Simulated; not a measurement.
## Se_C in SiC (F-43m), charge 0

One charge state (0) of a substitutional impurity in SiC (F-43m), run in a cell of 54 host atoms with 1 C taken out and 1 Se put in.

Program: an electronic-structure code. Level of theory: plane-wave PAW DFT, r2SCAN; relaxation and single points of a defect supercell. Results are calculated unless marked as measured.

## 1. The starting structure

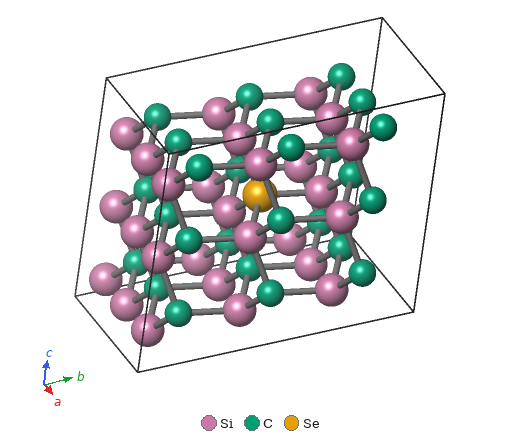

The cell as given, slightly off an axis (silicon pink, carbon teal, selenium orange).

The cell holds 54 atoms: 27 Si, 26 C and 1 Se. Cell: a = 9.242 Å, b = 9.242 Å, c = 9.242 Å, α = 60.0°, β = 60.0°, γ = 60.0°. It derives from SiC (space group F-43m). Nearest the centre at fractional (0.417, 0.417, 0.417): Se28 at 0.00 Å, Si29 at 1.89 Å, Si33 at 1.89 Å, Si45 at 1.89 Å, Si27 at 1.89 Å, C46 at 3.08 Å, C34 at 3.08 Å, C16 at 3.08 Å.

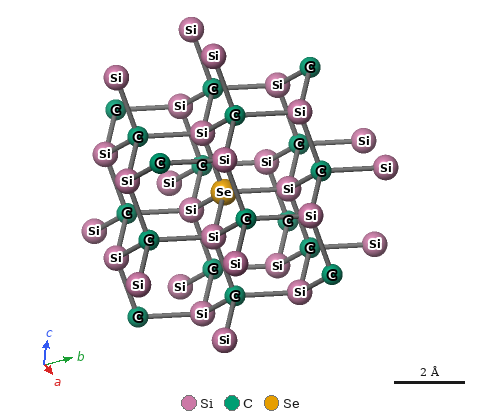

The atoms within 5 Å of the centre.

Coordinates:

```xyz
54
Lattice="0.0000 6.5349 6.5349 6.5349 0.0000 6.5349 6.5349 6.5349 0.0000" Properties=species:S:1:pos:R:3 pbc="T T T"
Si    0.0000    0.0000    0.0000
C     1.0891    1.0891    1.0891
Si    2.1783    2.1783    0.0000
C     3.2674    3.2674    1.0891
Si    4.3566    4.3566    0.0000
C     5.4457    5.4457    1.0891
Si    2.1783    0.0000    2.1783
C     3.2674    1.0891    3.2674
Si    4.3566    2.1783    2.1783
C     5.4457    3.2674    3.2674
Si    6.5349    4.3566    2.1783
C     7.6240    5.4457    3.2674
Si    4.3566    0.0000    4.3566
C     5.4457    1.0891    5.4457
Si    6.5349    2.1783    4.3566
C     7.6240    3.2674    5.4457
Si    8.7132    4.3566    4.3566
C     9.8023    5.4457    5.4457
Si    0.0000    2.1783    2.1783
C     1.0891    3.2674    3.2674
Si    2.1783    4.3566    2.1783
C     3.2674    5.4457    3.2674
Si    4.3566    6.5349    2.1783
C     5.4457    7.6240    3.2674
Si    2.1783    2.1783    4.3566
C     3.2674    3.2674    5.4457
Si    4.3566    4.3566    4.3566
Se    5.4457    5.4457    5.4457
Si    6.5349    6.5349    4.3566
C     7.6240    7.6240    5.4457
Si    4.3566    2.1783    6.5349
C     5.4457    3.2674    7.6240
Si    6.5349    4.3566    6.5349
C     7.6240    5.4457    7.6240
Si    8.7132    6.5349    6.5349
C     9.8023    7.6240    7.6240
Si    0.0000    4.3566    4.3566
C     1.0891    5.4457    5.4457
Si    2.1783    6.5349    4.3566
C     3.2674    7.6240    5.4457
Si    4.3566    8.7132    4.3566
C     5.4457    9.8023    5.4457
Si    2.1783    4.3566    6.5349
C     3.2674    5.4457    7.6240
Si    4.3566    6.5349    6.5349
C     5.4457    7.6240    7.6240
Si    6.5349    8.7132    6.5349
C     7.6240    9.8023    7.6240
Si    4.3566    4.3566    8.7132
C     5.4457    5.4457    9.8023
Si    6.5349    6.5349    8.7132
C     7.6240    7.6240    9.8023
Si    8.7132    8.7132    8.7132
C     9.8023    9.8023    9.8023
```

The host's dielectric constants go in as inputs: 7.06 for the electrons alone, 10.43 with the ions, computed on the host (DFPT, PBEsol, on the r2SCAN cell), and a cell off the functional's own equilibrium shifts the ionic part.

The cell's shortest repeat is 9.2 Å.

The total moment is held at 2 μB.

## 2. Geometry, r2SCAN

Each atom starts 0.05 Å or so off its site in a random direction: a symmetric start keeps its symmetry, and would miss off-centre moves and Jahn–Teller distortions. Forces are taken on a 2×2×2 shifted mesh. The moment is locked at 2 μB to get this spin state; other moments, where tried, are runs of their own.

Input file q0_M2.relax/input.yaml:

```yaml
crystal:
  lattice:
    - [0.0, 2.17829624, 2.17829624]
    - [2.17829624, 0.0, 2.17829624]
    - [2.17829624, 2.17829624, 0.0]
  atoms:
    - { symbol: Si, position: [0.0, 0.0, 0.0] }
    - { symbol: C, position: [0.25, 0.25, 0.25] }
  supercell: [3, 3, 3]
  defects: [{ substitution: { at: 27, symbol: Se } }]
basis:
  ecutwfc: 500
  xc_grid: 2
hamiltonian:
  xc: r2scan
  pseudopotentials: { kind: paw, paw: { folder: soft_1 } }
kpoints:
  mp_grid: { grid: [2, 2, 2], shift: [0.5, 0.5, 0.5] }
magnetization:
  spin_polarized: true
  initial_magnetization: 2
  spin_locking: { lock_magnetization: hard }
scf:
  occupations: { method: fixed }
  max_iter: 60
output:
  forces: true
  charged_corrections: { epsilon: 7.06, static_epsilon: 10.43 }
relax:
  f_tol: 0.02
  max_steps: 80
  random_displacement: { amplitude: 0.05, seed: 1527 }
checkpoint:
  write: "../q0_M2.relax.run"
  compress: false
  write_wavefunctions: true
  write_every: 100000
```

On the command line:

```bash
> dft run input.yaml --threads 4 --pin off --max-ram 7536MiB --backend cpu --events-out ev --progress --plain --runs-dir out
```

Numbers of over 12 decimals in the logs are rounded to 6 here.

The program printed:

```text
[... repeated set-up lines and file paths are left out, and long positions are rounded to six places ...]
Warning: This run holds its total moment fixed (magnetization.spin_locking.lock_magnetization: hard) and mixes its density by anderson or broyden (scf.mixing.algorithm, typed or taken by auto). [...]
Engine: dft, aarch64-unknown-linux-gnu
Pseudopotentials: kind: paw
Pseudopotential: Si, paw, valence charge 4, recommended cutoff 500 eV (meta_gga), soft_1/Si.paw
Pseudopotential: C, paw, valence charge 4, recommended cutoff 500 eV (meta_gga), soft_1/C.paw
Pseudopotential: Se, paw, valence charge 16, recommended cutoff 500 eV (meta_gga), soft_1/Se.paw
Functional definition: r2SCAN
  parameter k0 = 0.174
  parameter k1 = 0.065
  parameter a1 = 4.9479
  exchange = r2scan_x(k0 = k0, k1 = k1, a1 = a1)
  correlation = r2scan_c
Crystal: 54 atoms, lattice volume = 558.142 Å³
Basis set: ecut = 500 eV, 14163 PW (Γ), exchange–correlation on 144×144×144 points (8 copies of the dense FFT grid, shifted against one another)
Bands: 169, of which v1, the nominal top of the filled ones, is band 114 counted from 1 (113 counted from 0)
Symmetry: 1 space group operations
k-points: 4 of 8 (time reversal used)
Non-local potential: Si, projectors of the file, l = 0: 2, l = 1: 2, l = 2: 1
Non-local potential: C, projectors of the file, l = 0: 2, l = 1: 2, l = 2: 1
Non-local potential: Se, projectors of the file, l = 0: 2, l = 1: 2, l = 2: 3, l = 3: 1
PAW form: soft (Blöchl's): semilocal exchange-correlation on the pseudo side does not see the compensation charge
PAW frozen core: Si, regenerated for the run's functional (the file was generated under x = pbe(κ = 0.804, μ = 0.219515), c = pbe(β = 0.066725))
PAW frozen core: C, regenerated for the run's functional (the file was generated under x = pbe(κ = 0.804, μ = 0.219515), c = pbe(β = 0.066725))
PAW frozen core: Se, regenerated for the run's functional (the file was generated under x = pbe(κ = 0.804, μ = 0.219515), c = pbe(β = 0.066725))
PAW one-centre angular grid: Si, 302 points (default); XC on 160 Gauss nodes
PAW one-centre angular grid: C, 302 points (default); XC on 219 of its mesh's 2255 points in the sphere
PAW one-centre angular grid: Se, 590 points (default); XC on 160 Gauss nodes
Initial density: superposition of atomic densities (chi_scale 0.1, normalization cell)
Starting moments: Σ|m| = 2 μB on 54 of 54 sites
Initial wavefunctions: pseudopotential atomic-orbital guess
Functional: x = r2scan, c = r2scan; τ floored in thin density (d = 2e-4 eV/Å³)
SCF iter   1: F=—  HF=-29314.605066 eV  |F-HF|=—  |Δ(HF+E_count)|=         —  Δρ=7.27e-2 (↑7.06e-2 ↓7.27e-2)  dr2=1.46e2  dr2_τ=3.71e0  dr2_m=2.46e-2  M=2.000 μB ∫|m|=2.000 μB  β_m=1.20  ethr=3.10e-3  ⟨swp⟩=5.2  Hψ=4666  notcnv=0  defer=406
preconditioner: auto → Resta (q_TF=auto, 2.350 Å⁻¹)  ε∞=3.9  [insulator: Δε(μ)=0.130 eV  Ē_g=13.738 eV  n_scr=112 (ndim 8)  ℏωp=23.2 eV  f_vac=0.000  ε∞_Penn≈3.9]
spin=Collinear: Resta preconditioning applied to the charge; magnetization (m = ρ↑ − ρ↓) channel mixes plain (no charge-response kernel on spin).
SCF iter   2: F=—  HF=-29286.442371 eV  |F-HF|=—  |Δ(HF+E_count)|=    2.82e1  Δρ=4.18e-2 (↑4.17e-2 ↓4.18e-2)  dr2=4.73e1  dr2_τ=1.96e-1  dr2_m=2.40e-3  M=2.000 μB ∫|m|=2.025 μB  β_m=1.20  ethr=3.10e-3  ⟨swp⟩=3.0  Hψ=2358  notcnv=0  defer=410  κ⁻¹=1.0e0(r=1)
SCF iter   3: F=—  HF=-29277.365638 eV  |F-HF|=—  |Δ(HF+E_count)|=    9.08e0  Δρ=1.60e-2 (↑1.60e-2 ↓1.58e-2)  dr2=3.93e0  dr2_τ=1.77e-2  dr2_m=5.08e-4  M=2.000 μB ∫|m|=2.072 μB  β_m=1.20  ethr=3.10e-3  ⟨swp⟩=3.4  Hψ=2355  notcnv=0  defer=415  κ⁻¹=5.9e-2(r=2)
SCF iter   4: F=—  HF=-29277.707085 eV  |F-HF|=—  |Δ(HF+E_count)|=   3.41e-1  Δρ=1.06e-2 (↑1.06e-2 ↓1.06e-2)  dr2=1.48e0  dr2_τ=7.46e-3  dr2_m=4.51e-5  M=2.000 μB ∫|m|=2.072 μB  β_m=1.20  ethr=1.72e-3  ⟨swp⟩=3.0  Hψ=1853  notcnv=0  defer=423  κ⁻¹=3.7e-3(r=3)
SCF iter   5: F=—  HF=-29277.950764 eV  |F-HF|=—  |Δ(HF+E_count)|=   2.44e-1  Δρ=1.30e-3 (↑1.27e-3 ↓1.30e-3)  dr2=4.26e-2  dr2_τ=4.50e-4  dr2_m=2.98e-4  M=2.000 μB ∫|m|=2.065 μB  β_m=1.20  ethr=6.48e-4  ⟨swp⟩=4.4  Hψ=1869  notcnv=0  defer=423  κ⁻¹=7.8e-5(r=4)
SCF iter   6: F=—  HF=-29277.947013 eV  |F-HF|=—  |Δ(HF+E_count)|=   3.75e-3  Δρ=8.29e-4 (↑8.29e-4 ↓8.16e-4)  dr2=1.54e-2  dr2_τ=7.25e-5  dr2_m=2.25e-5  M=2.000 μB ∫|m|=2.064 μB  β_m=1.20  ethr=1.87e-5  ⟨swp⟩=3.9  Hψ=1909  notcnv=0  defer=424  κ⁻¹=7.7e-5(r=5)
SCF iter   7: F=—  HF=-29277.949191 eV  |F-HF|=—  |Δ(HF+E_count)|=   2.18e-3  Δρ=3.52e-4 (↑3.52e-4 ↓3.39e-4)  dr2=1.86e-3  dr2_τ=1.02e-5  dr2_m=2.68e-5  M=2.000 μB ∫|m|=2.063 μB  β_m=1.20  ethr=6.76e-6  ⟨swp⟩=3.8  Hψ=1914  notcnv=0  defer=424  κ⁻¹=7.4e-6(r=6)
SCF iter   8: F=—  HF=-29277.949301 eV  |F-HF|=—  |Δ(HF+E_count)|=   1.10e-4  Δρ=2.52e-4 (↑2.52e-4 ↓2.33e-4)  dr2=8.83e-4  dr2_τ=4.26e-6  dr2_m=7.94e-6  M=2.000 μB ∫|m|=2.064 μB  β_m=1.20  ethr=8.14e-7  ⟨swp⟩=2.0  Hψ=2280  notcnv=0  defer=424  κ⁻¹=2.8e-6(r=7)
SCF iter   9: F=—  HF=-29277.949625 eV  |F-HF|=—  |Δ(HF+E_count)|=   3.25e-4  Δρ=5.33e-5 (↑5.06e-5 ↓5.33e-5)  dr2=4.50e-5  dr2_τ=5.12e-7  dr2_m=2.44e-6  M=2.000 μB ∫|m|=2.064 μB  β_m=1.20  ethr=3.87e-7  ⟨swp⟩=2.0  Hψ=1886  notcnv=0  defer=424  κ⁻¹=3.4e-7(r=8)
SCF iter  10: F=—  HF=-29277.949645 eV  |F-HF|=—  |Δ(HF+E_count)|=   1.94e-5  Δρ=2.39e-5 (↑2.18e-5 ↓2.39e-5)  dr2=8.49e-6  dr2_τ=3.89e-8  dr2_m=7.95e-8  M=2.000 μB ∫|m|=2.064 μB  β_m=1.20  ethr=4.39e-9  ⟨swp⟩=5.0  Hψ=4418  notcnv=0  κ⁻¹=2.0e-7(r=8)
SCF iter  11: F=—  HF=-29277.949642 eV  |F-HF|=—  |Δ(HF+E_count)|=   2.93e-6  Δρ=1.27e-5 (↑1.27e-5 ↓1.19e-5)  dr2=2.44e-6  dr2_τ=1.20e-8  dr2_m=3.50e-8  M=2.000 μB ∫|m|=2.064 μB  β_m=1.20  ethr=3.72e-9  ⟨swp⟩=4.2  Hψ=3736  notcnv=0  κ⁻¹=5.9e-7(r=8)
SCF iter  12: F=-29277.949641 eV  HF=-29277.949641 eV  |F-HF|=8.60e-8  |Δ(HF+E_count)|=   5.40e-7  Δρ=5.03e-6 (↑4.95e-6 ↓5.03e-6)  dr2=3.65e-7  dr2_τ=2.65e-9  dr2_m=4.21e-9  M=2.000 μB ∫|m|=2.064 μB  ethr=1.07e-9  ⟨swp⟩=3.5  Hψ=3216  notcnv=0
SCF 1 converged in 12 iterations: F = -29277.949641 eV  dr2 = 3.65e-7
  greatest PAW one-centre occupation: 1.000 electrons in one spin orbital (limit 2), on the Se atom at site 27 (counted from 0), in its partial waves of l = 2
relax step   1: F+E_penalty+E_count = -29277.94964150 eV  Δ(F+E_penalty+E_count) = +0.000e0 eV  max|allowed force component| = 8.638e0 eV/Å  Δτ_max = 0.0000 Å  (12 SCF iters, dr2 threshold 1.00e-5 eV, accepted)
[... the SCF cycles and remarks between the steps are left out from here to the last step ...]
[...]
relax step   5: F+E_penalty+E_count = -29286.99094774 eV  Δ(F+E_penalty+E_count) = -2.742e-2 eV  max|allowed force component| = 2.351e-1 eV/Å  Δτ_max = 0.0344 Å  (8 SCF iters, dr2 threshold 5.97e-6 eV, accepted)
relax step   6: F+E_penalty+E_count = -29286.99965346 eV  Δ(F+E_penalty+E_count) = -8.706e-3 eV  max|allowed force component| = 8.272e-2 eV/Å  Δτ_max = 0.0323 Å  (7 SCF iters, dr2 threshold 1.26e-5 eV, accepted)
relax step   7: F+E_penalty+E_count = -29287.00127196 eV  Δ(F+E_penalty+E_count) = -1.618e-3 eV  max|allowed force component| = 3.545e-2 eV/Å  Δτ_max = 0.0067 Å  (8 SCF iters, dr2 threshold 8.47e-7 eV, accepted)
relax step   8: F+E_penalty+E_count = -29287.00158519 eV  Δ(F+E_penalty+E_count) = -3.132e-4 eV  max|allowed force component| = 1.534e-2 eV/Å  Δτ_max = 0.0046 Å  (9 SCF iters, accepted)
relax step   9: F+E_penalty+E_count = -29287.00171819 eV  Δ(F+E_penalty+E_count) = -1.330e-4 eV  max|allowed force component| = 1.318e-2 eV/Å  Δτ_max = 0.0041 Å  (8 SCF iters, accepted)
relax step  10: F+E_penalty+E_count = -29287.00177970 eV  Δ(F+E_penalty+E_count) = -6.151e-5 eV  max|allowed force component| = 4.414e-3 eV/Å  Δτ_max = 0.0039 Å  (8 SCF iters, accepted)
SCF iter   1: F=—  HF=-29287.001782 eV  |F-HF|=—  |Δ(HF+E_count)|=         —  Δρ=1.50e-5 (↑1.50e-5 ↓1.34e-5)  dr2=4.18e-6  dr2_τ=6.90e-7  dr2_m=1.02e-7  M=2.000 μB ∫|m|=2.070 μB  β_m=1.20  ethr=1.45e-8  ⟨swp⟩=4.6  Hψ=2674  notcnv=0  defer=424
SCF iter   2: F=—  HF=-29287.001783 eV  |F-HF|=—  |Δ(HF+E_count)|=   1.38e-6  Δρ=1.06e-5 (↑1.06e-5 ↓9.96e-6)  dr2=2.45e-6  dr2_τ=3.24e-9  dr2_m=1.02e-8  M=2.000 μB ∫|m|=2.070 μB  β_m=1.20  ethr=1.83e-9  ⟨swp⟩=2.0  Hψ=2125  notcnv=0  defer=424  κ⁻¹=1.0e0(r=1)
SCF iter   3: F=—  HF=-29287.001783 eV  |F-HF|=—  |Δ(HF+E_count)|=   2.70e-7  Δρ=5.79e-6 (↑5.58e-6 ↓5.79e-6)  dr2=7.92e-7  dr2_τ=1.36e-9  dr2_m=1.13e-9  M=2.000 μB ∫|m|=2.070 μB  β_m=1.20  ethr=1.07e-9  ⟨swp⟩=2.8  Hψ=1986  notcnv=0  defer=424  κ⁻¹=2.7e-1(r=2)
SCF iter   4: F=—  HF=-29287.001783 eV  |F-HF|=—  |Δ(HF+E_count)|=   3.65e-8  Δρ=2.13e-6 (↑1.81e-6 ↓2.13e-6)  dr2=9.83e-8  dr2_τ=3.25e-10  dr2_m=2.66e-9  M=2.000 μB ∫|m|=2.070 μB  β_m=1.20  ethr=4.39e-11  ⟨swp⟩=3.0  Hψ=4688  notcnv=0  κ⁻¹=3.0e-2(r=3)
SCF iter   5: F=-29287.001783 eV  HF=-29287.001783 eV  |F-HF|=7.16e-9  |Δ(HF+E_count)|=   2.80e-8  Δρ=1.09e-6 (↑1.01e-6 ↓1.09e-6)  dr2=3.12e-8  dr2_τ=7.42e-11  dr2_m=1.77e-10  M=2.000 μB ∫|m|=2.070 μB  ethr=4.31e-11  ⟨swp⟩=4.2  Hψ=3685  notcnv=0
SCF 11 converged in 5 iterations: F = -29287.001783 eV  dr2 = 3.12e-8
relax step  11: F+E_penalty+E_count = -29287.00178303 eV  Δ(F+E_penalty+E_count) = -3.329e-6 eV  max|allowed force component| = 2.142e-3 eV/Å  Δτ_max = 0.0006 Å  (5 SCF iters, accepted)
NSCF: frozen V_eff on 4 k-points
the band table was solved once a step of the walk had ended and its energy, with any forces and stress, was formed, with the checks that follow a solve (7673 applications of the Hamiltonian). They found nothing against the state; [...]
iter 1 solved again at ethr=1.36e-11 eV; its pass at ethr=3.10e-3 eV (dr2=3.11e-8 eV) is discarded
SCF iter   1: F=—  HF=-29287.001783 eV  |F-HF|=—  |Δ(HF+E_count)|=         —  Δρ=1.09e-6 (↑1.01e-6 ↓1.09e-6)  dr2=3.11e-8  dr2_τ=7.43e-11  dr2_m=1.77e-10  M=2.000 μB ∫|m|=2.070 μB  β_m=1.20  ethr=1.36e-11  ⟨swp⟩=1.0  Hψ=3776  notcnv=0
SCF iter   2: F=-29287.001783 eV  HF=-29287.001783 eV  |F-HF|=7.49e-10  |Δ(HF+E_count)|=   1.46e-9  Δρ=8.17e-7 (↑8.17e-7 ↓7.91e-7)  dr2=1.58e-8  dr2_τ=3.81e-11  dr2_m=1.06e-11  M=2.000 μB ∫|m|=2.070 μB  ethr=1.36e-11  ⟨swp⟩=3.0  Hψ=2504  notcnv=0
SCF 12 converged in 2 iterations: F = -29287.001783 eV  dr2 = 1.58e-8
NSCF: frozen V_eff on 4 k-points
the band table was solved once a step of the walk had ended and its energy, with any forces and stress, was formed, with the checks that follow a solve (5025 applications of the Hamiltonian). They found nothing against the state; [...]
SCF converged after 2 iterations
Stability not checked: this state was not tested for a lower state beside it, because the mixer in use, unlike msr1, does not test its closes by its own steps (another_mixer; see scf.mixing.algorithm and scf.lower_state_search)
Magnetization: 2.0000 μB (115.0000 up, 113.0000 down)
Absolute magnetization: 2.0713 μB (∫|ρ↑−ρ↓|, with the PAW one-centre terms)
Spin contamination: 0.0080 ħ² per cell (⟨S²⟩ above its minimum at these occupations)
Per-site moments (μB) at R_I (Å): [(0.00444583, 0.777343), (0.00539992, 0.776617), (0.010309, 0.769441), [... 51 left out ...]
Free energy (F): -29287.001783 eV
Harris-Foulkes:  -29287.001783 eV  (|F-HF|=7.49e-10)
Internal energy: -29287.001783 eV  (E = F + TS)
E sigma→0 (E₀):  -29287.001783 eV
Fermi energy:    12.059499 (↑ 12.342120, ↓ 9.579604) eV
--- Per-component energies (eV) ---
  E_band       = 367.856433
  E_kinetic    = 3665.813840
  E_local      = -5550.201268  (includes V_loc(G=0)·N_el)
  E_nonlocal   = 813.244031
  E_hartree    = 2481.700260
  E_xc         = -2783.967031
  E_vxc        = -3230.391484  (∫ρ·V_xc dr)
  E_paw        = -18778.371767  (= ΣΔE_a)
  E_vpaw       = -444.569834  (= ΣTr[D̂ρ^β])
  E_aug_tail   = 0.000407  (compensation charges beyond the density's cutoff)
  E_vtau       = 150.560208  (kinetic-family band-sum trace: ∫τ·v_τ [+ j·A + Jᵃ·Aᵃ] dr)
  E_ewald      = -9130.747679
  E_core_change = -4.472575  (= ΣΔE_core)
  E_smearing   = -0.000000  (= −TS)
  E_closure    = 0.000000  (closes the sum)
  Σ components = -29287.001783   (vs F -29287.001783, Δ=0.00e0)
--- Forces (eV/Å), atoms counted from 1 ---
  atom   1  Si     0.00111341     0.00009669    -0.00138671
  atom   2  C      0.00011250    -0.00009742     0.00024959
  [... 9 atoms left out ...]
  atom  12  C      0.00101198    -0.00031541    -0.00078563
  [... 3 atoms left out ...]
  atom  16  C      0.00024745    -0.00044718     0.00022671
  [... 10 atoms left out ...]
  atom  27  Si    -0.00027099     0.00011139     0.00134593
  atom  28  Se    -0.00070004     0.00159944     0.00218102
  atom  29  Si    -0.00106805     0.00002083     0.00184436
  atom  30  C     -0.00036780    -0.00005604     0.00084028
  [... 2 atoms left out ...]
  atom  33  Si    -0.00158712     0.00087003     0.00035108
  atom  34  C     -0.00074843     0.00017082    -0.00014965
  [... 10 atoms left out ...]
  atom  45  Si     0.00006155    -0.00082500     0.00034409
  atom  46  C      0.00022577    -0.00104425    -0.00062138
  [... 8 atoms left out ...]
  max |Σ_I F_I| component: 4.83e-3 eV/Å
--- Band table (eV; the first three rows and the last of 8) ---
  k-point 0 ↑: bands = ["-38.9065", "-38.9010", "-38.8815", "-38.8793", [... 161 left out ...] "18.5117", "18.5913", "18.5919", "18.7071"]
  k-point 1 ↑: bands = ["-38.9065", "-38.9010", "-38.8815", "-38.8793", [... 161 left out ...] "18.3338", "18.3677", "18.4278", "18.5695"]
  [... further k-points left out ...]
--- Relaxed structure (11 steps of the walk, 11 accepted, 0 SCFs on fresh bases) ---
  F+E_penalty+E_count = -29287.00178303 eV   max|allowed force component| = 2.142e-3 eV/Å
  atoms:
    - { symbol: Si, position: [0.001153, -0.000925, -0.000686] }
    - { symbol: C, position: [0.084135, 0.082838, 0.082305] }
    [... 9 atoms left out ...]
    - { symbol: C, position: [0.081042, 0.416176, 0.752238] }
    [... 3 atoms left out ...]
    - { symbol: C, position: [0.079090, 0.751310, 0.418013] }
    [... 10 atoms left out ...]
    - { symbol: Si, position: [0.313574, 0.310900, 0.311754] }
    - { symbol: Se, position: [0.413511, 0.417016, 0.411715] }
    - { symbol: Si, position: [0.321773, 0.318875, 0.706576] }
    - { symbol: C, position: [0.418353, 0.415697, 0.753152] }
    [... 2 atoms left out ...]
    - { symbol: Si, position: [0.317916, 0.716661, 0.316095] }
    - { symbol: C, position: [0.419205, 0.751953, 0.417389] }
    [... 10 atoms left out ...]
    - { symbol: Si, position: [0.708382, 0.318879, 0.319962] }
    - { symbol: C, position: [0.754975, 0.415696, 0.416538] }
    [... 8 atoms left out ...]
```

Run time: 11 min. Hardware: 4 threads of Arm Neoverse V1, shared host; peak memory 3.4 GiB.

(Continued in part 2 of 2.)

[Logs are printed without paths, hosts, clocks, repeated set-up lines and the standing remarks that a program may print on its own settings, such as how far it seeks lower states.]

[Hosts, paths, dates, database ids (printed as entryN), source tags and the programs' standing remarks are cut or masked in the printed files.]

[A defect's name tells the site on which it was built; relaxed atoms can leave that site.]

[For some hosts the program warned that the k-mesh of the response run may be too coarse for force constants and the static dielectric constant; such warnings are not shown here.]
